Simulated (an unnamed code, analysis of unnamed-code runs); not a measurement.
# Reproducing a measured vacancy formation: monovacancy in Ni

Subject: monovacancy in Ni. Wanted: its vacancy formation, in one set-up (PBE, 108-site cell, PBE lattice, 420 eV, k: 3x3x3 Gamma-centred). The model is a cell of 108 host atoms with 1 Ni taken out. The formation energy is the energy of the cell with the vacancy less that of the same number of atoms in the perfect cell. A larger cell tests how far the defect's images disturb the number.

What was measured. Vacancy formation energy: 1.6 eV (“Anomalous Diffusion along Metal/Ceramic Interfaces”, 2018, arxiv:1807.04708). The runs below try to reproduce this.

Calculated with the unnamed code; plane-wave PAW DFT, PBE; relaxation of all atoms of a defect supercell.

## Step 1: The starting structure

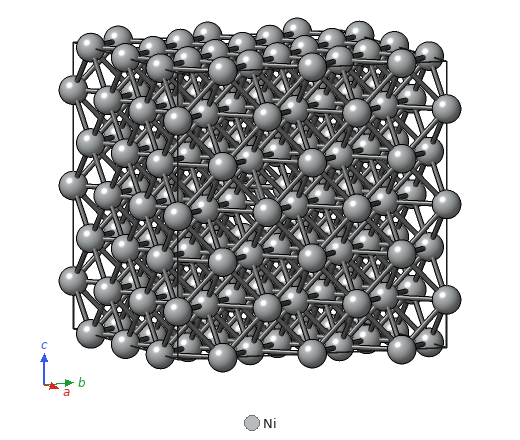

The starting structure, seen slightly off an axis (nickel light grey). Some periodic images of atoms are drawn too.

The cell holds 107 atoms: 107 Ni. Cell: a = 10.559 Å, b = 10.559 Å, c = 10.559 Å, α = 90.0°, β = 90.0°, γ = 90.0°. It derives from Ni (space group Fm-3m). Nearest the centre at fractional (0.500, 0.500, 0.667): Ni59 at 2.49 Å, Ni58 at 2.49 Å, Ni93 at 2.49 Å, Ni70 at 2.49 Å, Ni68 at 2.49 Å, Ni92 at 2.49 Å, Ni104 at 2.49 Å, Ni57 at 2.49 Å.

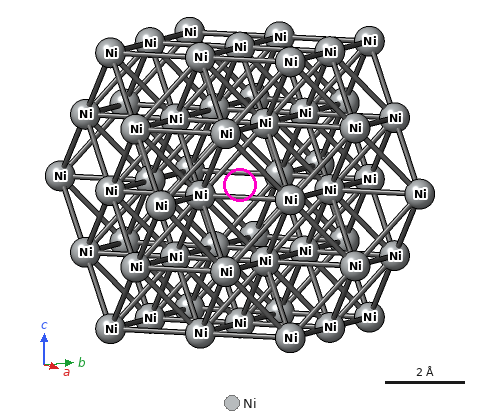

The atoms within 5 Å of the centre. A ring marks the centre wherever it is empty.

The host's primitive cell comes from a first run (plane-wave PAW DFT, PBE; relaxation of the host's cell and atoms): vectors of 2.489, 2.489 and 2.489 Å. That is 10.90 Å³ an atom, 0.4 % under the diffraction cell's volume. The supercell is built on it.

## Step 2: Relaxation, charge 0

Every later number rests on the structure around the defect, so the atoms are relaxed at the host's lattice first.

The input, relax/input.yaml:

```yaml
relax:
  f_tol: 0.02
  max_steps: 80
  escape_saddle: false
crystal:
  lattice:
    - [10.55901734, 0.0, 0.0]
    - [0.0, 10.55901734, 0.0]
    - [0.0, 0.0, 10.55901734]
  atoms:
    - { symbol: Ni, position: [0.0, 0.0, 0.0], spin: 0.7 }
    - { symbol: Ni, position: [0.0, 0.166666667, 0.166666667], spin: 0.7 }
[... 13 atom lines left out ...]
    - { symbol: Ni, position: [0.166666667, 0.5, 0.0], spin: 0.7 }
[... 2 atom lines left out ...]
    - { symbol: Ni, position: [0.166666667, 0.333333333, 0.5], spin: 0.7 }
[... 3 atom lines left out ...]
    - { symbol: Ni, position: [0.166666667, 0.333333333, 0.833333333], spin: 0.7 }
    - { symbol: Ni, position: [0.166666667, 0.5, 0.666666667], spin: 0.7 }
[... 6 atom lines left out ...]
    - { symbol: Ni, position: [0.166666667, 0.666666667, 0.5], spin: 0.7 }
[... 3 atom lines left out ...]
    - { symbol: Ni, position: [0.166666667, 0.666666667, 0.833333333], spin: 0.7 }
[... 4 atom lines left out ...]
    - { symbol: Ni, position: [0.5, 0.166666667, 0.0], spin: 0.7 }
[... 1 atom line left out ...]
    - { symbol: Ni, position: [0.333333333, 0.166666667, 0.5], spin: 0.7 }
[... 3 atom lines left out ...]
    - { symbol: Ni, position: [0.333333333, 0.166666667, 0.833333333], spin: 0.7 }
[... 1 atom line left out ...]
    - { symbol: Ni, position: [0.5, 0.166666667, 0.666666667], spin: 0.7 }
    - { symbol: Ni, position: [0.333333333, 0.333333333, 0.0], spin: 0.7 }
[... 2 atom lines left out ...]
    - { symbol: Ni, position: [0.5, 0.5, 0.0], spin: 0.7 }
    - { symbol: Ni, position: [0.333333333, 0.333333333, 0.333333333], spin: 0.7 }
    - { symbol: Ni, position: [0.333333333, 0.5, 0.5], spin: 0.7 }
    - { symbol: Ni, position: [0.5, 0.333333333, 0.5], spin: 0.7 }
    - { symbol: Ni, position: [0.5, 0.5, 0.333333333], spin: 0.7 }
    - { symbol: Ni, position: [0.333333333, 0.333333333, 0.666666667], spin: 0.7 }
    - { symbol: Ni, position: [0.333333333, 0.5, 0.833333333], spin: 0.7 }
    - { symbol: Ni, position: [0.5, 0.333333333, 0.833333333], spin: 0.7 }
    - { symbol: Ni, position: [0.333333333, 0.666666667, 0.0], spin: 0.7 }
[... 3 atom lines left out ...]
    - { symbol: Ni, position: [0.333333333, 0.666666667, 0.333333333], spin: 0.7 }
    - { symbol: Ni, position: [0.333333333, 0.833333333, 0.5], spin: 0.7 }
    - { symbol: Ni, position: [0.5, 0.666666667, 0.5], spin: 0.7 }
[... 1 atom line left out ...]
    - { symbol: Ni, position: [0.333333333, 0.666666667, 0.666666667], spin: 0.7 }
    - { symbol: Ni, position: [0.333333333, 0.833333333, 0.833333333], spin: 0.7 }
    - { symbol: Ni, position: [0.5, 0.666666667, 0.833333333], spin: 0.7 }
    - { symbol: Ni, position: [0.5, 0.833333333, 0.666666667], spin: 0.7 }
[... 5 atom lines left out ...]
    - { symbol: Ni, position: [0.666666667, 0.166666667, 0.5], spin: 0.7 }
[... 3 atom lines left out ...]
    - { symbol: Ni, position: [0.666666667, 0.166666667, 0.833333333], spin: 0.7 }
[... 2 atom lines left out ...]
    - { symbol: Ni, position: [0.666666667, 0.333333333, 0.0], spin: 0.7 }
[... 2 atom lines left out ...]
    - { symbol: Ni, position: [0.833333333, 0.5, 0.0], spin: 0.7 }
    - { symbol: Ni, position: [0.666666667, 0.333333333, 0.333333333], spin: 0.7 }
    - { symbol: Ni, position: [0.666666667, 0.5, 0.5], spin: 0.7 }
    - { symbol: Ni, position: [0.833333333, 0.333333333, 0.5], spin: 0.7 }
[... 1 atom line left out ...]
    - { symbol: Ni, position: [0.666666667, 0.333333333, 0.666666667], spin: 0.7 }
    - { symbol: Ni, position: [0.666666667, 0.5, 0.833333333], spin: 0.7 }
    - { symbol: Ni, position: [0.833333333, 0.333333333, 0.833333333], spin: 0.7 }
    - { symbol: Ni, position: [0.833333333, 0.5, 0.666666667], spin: 0.7 }
    - { symbol: Ni, position: [0.666666667, 0.666666667, 0.0], spin: 0.7 }
[... 3 atom lines left out ...]
    - { symbol: Ni, position: [0.666666667, 0.666666667, 0.333333333], spin: 0.7 }
    - { symbol: Ni, position: [0.666666667, 0.833333333, 0.5], spin: 0.7 }
    - { symbol: Ni, position: [0.833333333, 0.666666667, 0.5], spin: 0.7 }
[... 1 atom line left out ...]
    - { symbol: Ni, position: [0.666666667, 0.666666667, 0.666666667], spin: 0.7 }
    - { symbol: Ni, position: [0.666666667, 0.833333333, 0.833333333], spin: 0.7 }
    - { symbol: Ni, position: [0.833333333, 0.666666667, 0.833333333], spin: 0.7 }
    - { symbol: Ni, position: [0.833333333, 0.833333333, 0.666666667], spin: 0.7 }
basis:
  ecutwfc: 420
  xc_grid: 2
hamiltonian:
  xc: pbe
kpoints:
  mp_grid: { grid: [3, 3, 3] }
magnetization:
  spin_polarized: true
scf:
  occupations: { method: methfessel_paxton, width: 0.1 }
  max_iter: 120
output:
  forces: true
checkpoint:
  write: "../relax.run"
  compress: false
  write_wavefunctions: true
  write_every: 100000
```

On the command line:

```
> dft run input.yaml --threads 4 --pin off --max-ram 14131MiB --backend cpu --events-out ev --progress --plain --runs-dir out
```

Numbers of over 12 decimals in the logs are rounded to 6 here.

What it wrote:

```text
[... repeated set-up lines and file paths are left out, and long positions are rounded to six places ...]
Engine: dft, aarch64-unknown-linux-gnu
Pseudopotentials: kind: paw
Pseudopotential: Ni, paw, valence charge 18, recommended cutoff 420 eV (normal), Ni.paw
Functional definition: PBE
  parameter kappa = 0.804
  parameter beta = 0.066725
  exchange = pbe_x(kappa = kappa, mu = beta*pi^2/3)
  correlation = pbe_c(beta = beta)
Crystal: 107 atoms, lattice volume = 1177.255 Å³
Basis set: ecut = 420 eV, 22983 PW (Γ), exchange–correlation on 144×144×144 points (8 copies of the dense FFT grid, shifted against one another)
Bands: 1201, of which v1, the nominal top of the filled ones, is band 963 counted from 1 (962 counted from 0)
Symmetry: 48 space group operations
Space group: Pm-3m (ITA 221), of the structure as read, at distance tolerance 1.1e-4 Å
Magnetic group: BNS 221.92 (UNI 1594), of the structure as read, at distance tolerance 1.1e-4 Å
k-points: 4 of 27
Non-local potential: Ni, projectors of the file, l = 0: 3, l = 1: 2, l = 2: 3, l = 3: 1
PAW form: soft (Blöchl's): semilocal exchange-correlation on the pseudo side does not see the compensation charge
PAW one-centre angular grid: Ni, 590 points (default); XC on 64 Gauss nodes
Initial density: superposition of atomic densities (chi_scale 0.1, normalization cell)
Starting moments: Σ|m| = 74.9 μB on 107 of 107 sites
Initial wavefunctions: pseudopotential atomic-orbital guess
Functional: x = pbe(κ = 0.804, μ = 0.219515), c = pbe(β = 0.066725)
iter 1 solved again at ethr=6.42e-4 eV; its pass at ethr=3.10e-3 eV (dr2=1.24e1 eV) is discarded
SCF iter   1: F=—  HF=-624847.554996 eV  |F-HF|=—  |Δ(HF+E_count)|=         —  Δρ=2.40e-2 (↑2.40e-2 ↓2.01e-2)  dr2=1.24e1  dr2_m=1.32e0  M=64.927 μB ∫|m|=68.232 μB  β_m=0.30  ethr=6.42e-4  ⟨swp⟩=2.2  Hψ=40361  notcnv=0
preconditioner: auto → Kerker (q_TF=auto, 2.962 Å⁻¹)  [metal: Δε(μ)=0.007 eV  Ē_g=8.778 eV  σ=0.100 eV  W_gap=0.06  n_scr=484 (ndim 8)  ℏωp=35.4 eV  f_vac=0.002  D(μ)=212.69/eV (n_scr^D=3742)]
spin=Collinear: Kerker preconditioning applied to the charge; magnetization (m = ρ↑ − ρ↓) channel mixes plain (no charge-response kernel on spin).
SCF iter   2: F=—  HF=-624848.324384 eV  |F-HF|=—  |Δ(HF+E_count)|=   7.69e-1  S|Δr|=    0.00e0  Δρ=2.25e-2 (↑1.57e-2 ↓2.25e-2)  dr2=1.03e1  dr2_m=1.25e0  M=65.076 μB ∫|m|=69.638 μB  β_m=0.30  ethr=6.41e-4  ⟨swp⟩=2.2  Hψ=11271  notcnv=0
SCF iter   3: F=—  HF=-624849.976137 eV  |F-HF|=—  |Δ(HF+E_count)|=    1.65e0  S|Δr|=    0.00e0  Δρ=6.07e-2 (↑1.70e-2 ↓6.07e-2)  dr2=1.24e2  dr2_m=6.68e0  M=64.965 μB ∫|m|=70.488 μB  β_m=0.30  ethr=5.34e-4  ⟨swp⟩=2.8  Hψ=13889  notcnv=0
SCF iter   4: F=—  HF=-624848.656829 eV  |F-HF|=—  |Δ(HF+E_count)|=    1.32e0  S|Δr|=    0.00e0  Δρ=1.31e-2 (↑9.87e-3 ↓1.31e-2)  dr2=6.02e0  dr2_m=5.55e-1  M=65.047 μB ∫|m|=71.490 μB  β_m=0.30  ethr=5.34e-4  ⟨swp⟩=2.0  Hψ=11261  notcnv=0  defer=1113
SCF iter   5: F=—  HF=-624848.699085 eV  |F-HF|=—  |Δ(HF+E_count)|=   4.23e-2  S|Δr|=    0.00e0  Δρ=1.17e-2 (↑7.99e-3 ↓1.17e-2)  dr2=6.75e0  dr2_m=4.28e-1  M=65.072 μB ∫|m|=72.236 μB  β_m=0.30  ethr=3.12e-4  ⟨swp⟩=2.0  Hψ=9206  notcnv=0  defer=1198
SCF iter   6: F=—  HF=-624848.433626 eV  |F-HF|=—  |Δ(HF+E_count)|=   2.65e-1  S|Δr|=    0.00e0  Δρ=1.30e-2 (↑5.92e-3 ↓1.30e-2)  dr2=2.72e0  dr2_m=5.49e-1  M=65.171 μB ∫|m|=72.921 μB  β_m=0.30  ethr=3.12e-4  ⟨swp⟩=2.1  Hψ=10818  notcnv=0  defer=1198
SCF iter   7: F=—  HF=-624848.449096 eV  |F-HF|=—  |Δ(HF+E_count)|=   1.55e-2  S|Δr|=    0.00e0  Δρ=9.68e-3 (↑4.36e-3 ↓9.68e-3)  dr2=7.42e-1  dr2_m=3.84e-1  M=65.202 μB ∫|m|=73.459 μB  β_m=0.30  ethr=1.41e-4  ⟨swp⟩=1.9  Hψ=8192  notcnv=0  defer=1198
SCF iter   8: F=—  HF=-624848.682660 eV  |F-HF|=—  |Δ(HF+E_count)|=   2.34e-1  S|Δr|=    0.00e0  Δρ=5.92e-3 (↑3.58e-3 ↓5.92e-3)  dr2=3.01e-1  dr2_m=1.66e-1  M=65.281 μB ∫|m|=73.950 μB  β_m=0.30  ethr=3.85e-5  ⟨swp⟩=2.0  Hψ=12079  notcnv=0  defer=1198
SCF iter   9: F=—  HF=-624848.745411 eV  |F-HF|=—  |Δ(HF+E_count)|=   6.28e-2  S|Δr|=    0.00e0  Δρ=4.81e-3 (↑2.82e-3 ↓4.81e-3)  dr2=1.52e-1  dr2_m=1.23e-1  M=65.337 μB ∫|m|=74.330 μB  β_m=0.30  ethr=1.56e-5  ⟨swp⟩=2.1  Hψ=10617  notcnv=0  defer=1198
Mixer restart at iter 9: flushing history
spin-set hold released at iteration 9 (site moments contracting): the magnetisation degrees of freedom join the quasi-Newton model from the next iteration; the mixer history was flushed
SCF iter  10: F=—  HF=-624848.769997 eV  |F-HF|=—  |Δ(HF+E_count)|=   2.46e-2  S|Δr|=    0.00e0  Δρ=6.57e-3 (↑2.25e-3 ↓6.57e-3)  dr2=5.43e-1  dr2_m=1.45e-1  M=65.369 μB ∫|m|=74.626 μB  β_m=0.42  ethr=7.89e-6  ⟨swp⟩=2.0  Hψ=11983  notcnv=0  defer=1198
SCF iter  11: F=—  HF=-624848.860328 eV  |F-HF|=—  |Δ(HF+E_count)|=   9.03e-2  S|Δr|=    0.00e0  Δρ=1.25e-2 (↑4.36e-3 ↓1.25e-2)  dr2=3.55e0  dr2_m=2.22e-1  M=65.364 μB ∫|m|=74.881 μB  β_m=0.08  ethr=7.89e-6  ⟨swp⟩=2.0  Hψ=16621  notcnv=0  defer=1198  recentre
SCF iter  12: F=—  HF=-624848.765583 eV  |F-HF|=—  |Δ(HF+E_count)|=   9.47e-2  S|Δr|=    0.00e0  Δρ=3.67e-3 (↑1.79e-3 ↓3.67e-3)  dr2=1.05e-1  dr2_m=7.20e-2  M=65.385 μB ∫|m|=74.851 μB  β_m=0.14  ethr=7.89e-6  ⟨swp⟩=2.0  Hψ=12963  notcnv=0  defer=1198
[...]
SCF iter  31: F=—  HF=-624848.784518 eV  |F-HF|=—  |Δ(HF+E_count)|=   3.29e-6  S|Δr|=    0.00e0  Δρ=2.93e-5 (↑9.89e-6 ↓2.93e-5)  dr2=1.66e-5  dr2_m=1.23e-6  M=65.486 μB ∫|m|=75.862 μB  β_m=0.20  ethr=5.19e-10  ⟨swp⟩=3.4  Hψ=24948  notcnv=0
SCF iter  32: F=—  HF=-624848.784517 eV  |F-HF|=—  |Δ(HF+E_count)|=   2.97e-7  S|Δr|=    0.00e0  Δρ=1.72e-5 (↑6.26e-6 ↓1.72e-5)  dr2=1.12e-5  dr2_m=3.99e-7  M=65.486 μB ∫|m|=75.863 μB  β_m=0.16  ethr=6.61e-10  ⟨swp⟩=2.0  Hψ=11494  notcnv=0  defer=1453
SCF iter  33: F=-624848.784517 eV  HF=-624848.784517 eV  |F-HF|=6.46e-7  |Δ(HF+E_count)|=   2.58e-7  S|Δr|=    0.00e0  Δρ=6.08e-6 (↑2.93e-6 ↓6.08e-6)  dr2=1.02e-6  dr2_m=7.52e-8  M=65.486 μB ∫|m|=75.863 μB  ethr=5.19e-10  ⟨swp⟩=2.9  Hψ=18535  notcnv=0
SCF 1 converged in 33 iterations: F = -624848.784517 eV  dr2 = 1.02e-6
  greatest PAW one-centre occupation: 1.001 electrons in one spin orbital (limit 2), on the Ni atom at site 103 (counted from 0), in its partial waves of l = 1
relax step   1: F+E_penalty+E_count = -624848.78451654 eV  Δ(F+E_penalty+E_count) = +0.000e0 eV  max|allowed force component| = 1.799e-1 eV/Å  Δτ_max = 0.0000 Å  (33 SCF iters, dr2 threshold 1.00e-5 eV, accepted)
[...]
relax step   2: F+E_penalty+E_count = -624848.81998139 eV  Δ(F+E_penalty+E_count) = -3.546e-2 eV  max|allowed force component| = 1.228e-1 eV/Å  Δτ_max = 0.0112 Å  (17 SCF iters, dr2 threshold 2.02e-6 eV, accepted)
relax step   3: F+E_penalty+E_count = -624848.84655336 eV  Δ(F+E_penalty+E_count) = -2.657e-2 eV  max|allowed force component| = 7.698e-3 eV/Å  Δτ_max = 0.0223 Å  (24 SCF iters, dr2 threshold 9.43e-7 eV, accepted)
[...]
relax step   4: F+E_penalty+E_count = -624848.84655390 eV  Δ(F+E_penalty+E_count) = -5.376e-7 eV  max|allowed force component| = 7.720e-3 eV/Å  Δτ_max = 0.0000 Å  (5 SCF iters, accepted)
NSCF: frozen V_eff on 4 k-points
the band table was solved once a step of the walk had ended and its energy, with any forces and stress, was formed, with the checks that follow a solve (28187 applications of the Hamiltonian). They found nothing against the state; [...]
SCF converged after 5 iterations
Stability not checked: this state was not tested for a lower state beside it, because cold or Methfessel-Paxton smearing, or corrected tetrahedra, fill the levels in a way that the test cannot read (fill_not_monotonic; see scf.lower_state_search)
Magnetization: 65.4810 μB (995.7405 up, 930.2595 down)
Absolute magnetization: 75.9438 μB (∫|ρ↑−ρ↓|, with the PAW one-centre terms)
Spin contamination: 0.7733 ħ² per cell (⟨S²⟩ above its minimum at these occupations)
Per-site moments (μB) at R_I (Å): [(0.648334, 1.026963), (0.648334, 1.026963), (0.648334, 1.026963), [... 104 left out ...]
Free energy (F): -624848.846554 eV
Harris-Foulkes:  -624848.846554 eV  (|F-HF|=5.73e-8)
Internal energy: -624848.895378 eV  (E = F + TS)
E sigma→0 (E₀):  -624848.858760 eV
Entropy (-TS):   0.048824 eV (0.456 meV/atom)
Fermi energy:    17.939321 eV
--- Per-component energies (eV) ---
  E_band       = -30876.301394
  E_kinetic    = 30177.856649
  E_local      = -371879.757408  (includes V_loc(G=0)·N_el)
  E_nonlocal   = 68015.629567
  E_hartree    = 155351.388627
  E_xc         = -9065.956990
  E_vxc        = -11689.948569  (∫ρ·V_xc dr)
  E_paw        = -174383.714674  (= ΣΔE_a)
  E_vpaw       = -56202.933526  (= ΣTr[D̂ρ^β])
  E_aug_tail   = 0.062861  (compensation charges beyond the density's cutoff)
  E_ewald      = -323064.404010
  E_smearing   = 0.048824  (= −TS)
  E_closure    = -0.000000  (closes the sum)
  Σ components = -624848.846554   (vs F -624848.846554, Δ=0.00e0)
--- Forces (eV/Å), atoms counted from 1 ---
  atom   1  Ni     0.00000000     0.00000000     0.00047251
  atom   2  Ni     0.00000000    -0.00047251     0.00000000
  [... 51 atoms left out ...]
  atom  54  Ni    -0.00326465     0.00000000    -0.00326465
  atom  55  Ni    -0.00000000    -0.00326465    -0.00326465
  [... 1 atom left out ...]
  atom  57  Ni    -0.00326465    -0.00326465     0.00000000
  atom  58  Ni    -0.00326465     0.00000000     0.00326465
  atom  59  Ni    -0.00000000    -0.00326465     0.00326465
  [... 8 atoms left out ...]
  atom  68  Ni    -0.00326465     0.00326465    -0.00000000
  [... 1 atom left out ...]
  atom  70  Ni     0.00000000     0.00326465     0.00326465
  [... 21 atoms left out ...]
  atom  92  Ni     0.00326465    -0.00326465     0.00000000
  atom  93  Ni     0.00326465    -0.00000000     0.00326465
  [... 10 atoms left out ...]
  atom 104  Ni     0.00326465     0.00326465    -0.00000000
  [... 3 atoms left out ...]
  max |Σ_I F_I| component: 5.96e-18 eV/Å
--- Band table (eV; the first three rows and the last of 8) ---
  k-point 0 ↑: bands = ["-85.7539", "-85.7536", "-85.7536", "-85.7287", [... 1193 left out ...] "31.0423", "31.0441", "31.0441", "31.0441"]
  k-point 1 ↑: bands = ["-85.7538", "-85.7537", "-85.7536", "-85.7284", [... 1193 left out ...] "31.7478", "31.7493", "31.7505", "31.7505"]
  [... further k-points left out ...]
--- Relaxed structure (4 steps of the walk, 4 accepted, 0 SCFs on fresh bases) ---
  F+E_penalty+E_count = -624848.84655390 eV   max|allowed force component| = 7.720e-3 eV/Å
  atoms:
    - { symbol: Ni, position: [0, 0, -0.000116] }
    - { symbol: Ni, position: [0, 0.166782, 0.166667] }
    [... 51 atoms left out ...]
    - { symbol: Ni, position: [0.335579, 0.500000, 0.502245] }
    - { symbol: Ni, position: [0.500000, 0.335579, 0.502245] }
    [... 1 atom left out ...]
    - { symbol: Ni, position: [0.335579, 0.335579, 0.666667] }
    - { symbol: Ni, position: [0.335579, 0.500000, 0.831088] }
    - { symbol: Ni, position: [0.500000, 0.335579, 0.831088] }
    [... 8 atoms left out ...]
    - { symbol: Ni, position: [0.335579, 0.664421, 0.666667] }
    [... 1 atom left out ...]
    - { symbol: Ni, position: [0.500000, 0.664421, 0.831088] }
    [... 21 atoms left out ...]
    - { symbol: Ni, position: [0.664421, 0.335579, 0.666667] }
    - { symbol: Ni, position: [0.664421, 0.500000, 0.831088] }
    [... 10 atoms left out ...]
    - { symbol: Ni, position: [0.664421, 0.664421, 0.666667] }
    [... 3 atoms left out ...]
```

The job ended after 77 min (4 threads of Arm Neoverse V1, shared host; peak memory 12 GiB; 5 h of CPU time).

(Part 1 of 2 ends here.)

[Logs are printed without paths, hosts, clocks, repeated set-up lines and the standing remarks that a program may print on its own settings, such as how far it seeks lower states.]

[Hosts, paths, dates, database ids (printed as entryN), source tags and the programs' standing remarks are cut or masked in the printed files.]

[For some hosts the program warned that the k-mesh of the response run may be too coarse for force constants and the static dielectric constant; such warnings are not shown here.]
